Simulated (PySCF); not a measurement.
**C2H4O (acetaldehyde) at HF/3-21G**

Aim: the vertical ionisation energy of C2H4O (acetaldehyde) at HF/3-21G, from 2 runs. Input form: a Python script.

The calculation is run with PySCF 2.14.0.

**What is known from experiment.**

Acetaldehyde has been measured as a gas and as a molecule held in cold ices. Rotational constants have been determined for the doubly deuterated species CHD₂CHO in its ground vibrational state, by millimetre and submillimetre spectroscopy of low-pressure gas at room temperature. For the Out configuration, of $C_1$ symmetry, $A = 45141.6390(39)$, $B = 9176.20044(90)$ and $C = 8187.14615(81)$ MHz; for the higher-energy In configuration, of $C_s$ symmetry, $A = 47940.4115(57)$, $B = 8778.6906(14)$ and $C = 8175.0645(13)$ MHz [1].

In the singly deuterated species CH₂DCHO, the Out configuration lies above the In configuration by $15.55866(4)$ cm$^{-1}$, a value quoted from earlier work [1]. This is purely a difference in zero-point energy: a static calculation gives the two configurations the same energy.

The infrared bands come from ices, so the surroundings may shift them from their gas-phase positions. The C=O stretch lies at $1732.2$ cm$^{-1}$ in CO ice at 15 K [2], and at $1728$ cm$^{-1}$ for acetaldehyde formed in ultraviolet-irradiated CO:CH₄ ice, where a contribution from formaldehyde was assumed to be absent because none was seen on desorption [4]. In CH₃CH¹⁸O, formed in a reactive ice at 10 K, it lies at $1677$ cm$^{-1}$ [3], mainly because of the heavier oxygen.

The band of the symmetric CH₃ deformation mixed with CH wagging is at $1349.4$ cm$^{-1}$ in CO ice at 15 K [2]. In CH₃CH¹⁸O the CH₃ deformation is at $1351$ cm$^{-1}$ and the C–C stretch at $1133$ cm$^{-1}$, both within 1 cm$^{-1}$ of their positions in the main isotopologue [3].

In photoionisation mass spectrometry of the gas formed during CO₂ hydrogenation over activated CuFeO₂, the signal at $m/z = 44$ has an inflection at a photon energy of $10.25$ eV, assigned to acetaldehyde after other species of that mass were excluded [5]. The inflection served to identify the molecule and is not a precise ionisation energy.

Sources

[1] "Millimetre and sub-millimetre spectroscopy of doubly deuterated acetaldehyde (CHD2CHO) and first detection towards IRAS 16293-2422" (2023, arXiv:2301.06315)
[2] "Infrared spectra of complex organic molecules in astronomically relevant ice matrices. I. Acetaldehyde, ethanol, and dimethyl ether" (2017, arXiv:1712.04796)
[3] "Formation of complex molecules in translucent clouds: Acetaldehyde, vinyl alcohol, ketene, and ethanol via nonenergetic processing of C2H2 ice" (2020, arXiv:2002.06971)
[4] "Formation of NH2CHO and CH3CHO upon UV photoprocessing of interstellar ice analogs" (2020, arXiv:2004.01151)
[5] "Ambient-pressure hydrogenation of CO2 into long-chain olefins" (2022, doi:10.1038/s41467-022-29971-5)

The runs below aren't set against these values.

### 1 The system as given

C2H4O: 7 atoms, total charge 0, spin state singlet. As SMILES, `CC=O`. The shape is that of a GFN2-xTB optimisation.

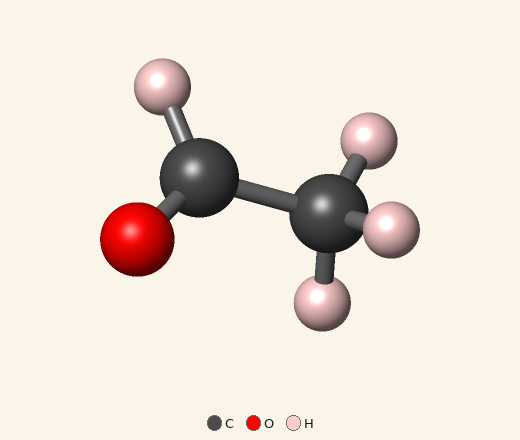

The structure, seen from a chosen angle (carbon dark grey, oxygen red, hydrogen pink).

### 2 The energy at HF/3-21G

Input file run.py:

```python
from pyscf import gto

mol = gto.Mole()
mol.atom = [
    ('C', (-0.508020, 0.328100, -0.228290)),
    ('C', (0.673160, -0.419700, 0.312500)),
    ('O', (1.208210, -1.341800, -0.233890)),
    ('H', (-1.346990, -0.359890, -0.325590)),
    ('H', (-0.276690, 0.690390, -1.228750)),
    ('H', (-0.789060, 1.158230, 0.410870)),
    ('H', (1.039390, -0.055330, 1.293150)),
]
mol.verbose = 3
mol.max_memory = 1860
mol.basis = '3-21g'
mol.build()

mf = mol.RHF()
mf.conv_tol = 1e-10
mf.kernel()
if not mf.converged:
    mf = mf.newton().run(mf.mo_coeff, mf.mo_occ)

e_tot = mf.e_tot
print(f'total energy: {e_tot:.8f} hartree')
```

Command:

```bash
$ OMP_NUM_THREADS=1 python run.py
```

What it wrote:

```text
converged SCF energy = -152.052734791268
total energy: -152.05273479 hartree
```

Wall time 1.4 s (1 thread of Intel Xeon Platinum 8488C (Sapphire Rapids), shared host); peak memory 0.12 GiB.

### 3 The doublet cation at the same level

Input file input.py:

```python
from pyscf import gto

system = gto.M(
    atom='''
C       -0.508020       0.328100      -0.228290
C        0.673160      -0.419700       0.312500
O        1.208210      -1.341800      -0.233890
H       -1.346990      -0.359890      -0.325590
H       -0.276690       0.690390      -1.228750
H       -0.789060       1.158230       0.410870
H        1.039390      -0.055330       1.293150
''',
    basis='3-21g',
    charge=1,
    spin=1,
    max_memory=1860,
    verbose=3,
)

mf = system.UHF()
mf.conv_tol = 1e-10
mf.kernel()
if not mf.converged:
    mf = mf.newton().run(mf.mo_coeff, mf.mo_occ)

energy = mf.e_tot
print('E = %.10f Eh' % energy)
```

Command:

```bash
$ OMP_NUM_THREADS=1 python input.py
```

What it wrote:

```text
converged SCF energy = -151.730998112376  <S^2> = 0.78369038  2S+1 = 2.0334113
E = -151.7309981124 Eh
```

Run time: 1.6 s. Hardware: 1 thread of Intel Xeon Platinum 8488C (Sapphire Rapids), shared host; peak memory 0.12 GiB.

### 4 Results

Level: HF/3-21G.

| quantity | value |
| --- | --- |
| singlet C2H4O: total energy | -152.05273 Eh |
| singlet C2H4O: dipole moment | 2.87 D |
| singlet C2H4O: HOMO energy | -11.21 eV |
| singlet C2H4O: LUMO energy | 4.27 eV |
| singlet C2H4O: HOMO–LUMO gap | 15.49 eV |
| doublet cation: total energy | -151.73100 Eh |
| doublet cation: HOMO energy (highest over α and β) | -21.68 eV |
| doublet cation: LUMO energy (lowest over α and β) | -6.36 eV |
| doublet cation: ⟨S²⟩ | 0.784 |
| vertical ionisation energy (to the doublet cation) | 8.755 eV |

What this shows: The vertical ionisation energy comes to 8.75 eV (845 kJ/mol). −ε(HOMO) before ionisation, 11.21 eV, is 2.46 eV above this ionisation energy. Mulliken charges (doublet cation) run from -0.74 on C1 to +0.43 on H7.
